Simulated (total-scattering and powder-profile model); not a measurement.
# KFeSe₂: one structure, two pair distribution functions

KFeSe₂, monoclinic, space group C2/c (No. 15); a = 7.334 Å, b = 11.481 Å, c = 5.550 Å and β = 112.4° (computed by DFT). Both functions were computed from this structure, cut at Q = 40 Å⁻¹.

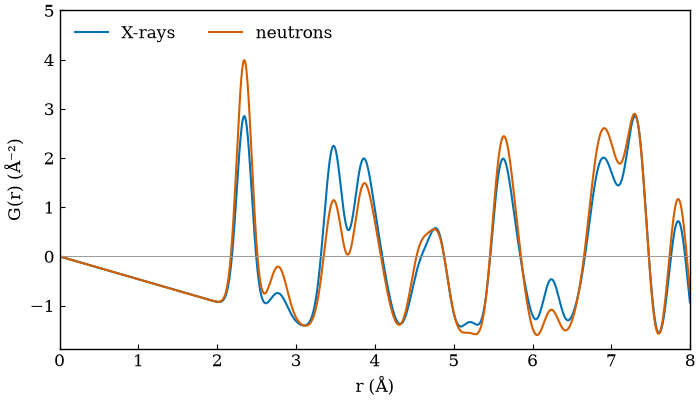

Every pair of atoms contributes at the same distance to both curves, but not with the same weight, since it counts by the product of what both atoms scatter. Fe–Fe pairs, nearest at 2.78 Å, have a weight of 0.85 with X-rays and 1.69 with neutrons (1 would be a pair of average scatterers). X-rays weigh atoms by their electrons (Se 34, Fe 26 and K 19), neutrons by nuclear scattering lengths (Se 8.0 fm, Fe 9.4 fm and K 3.7 fm). The run says nothing on whether this crystal structure is the stable one.
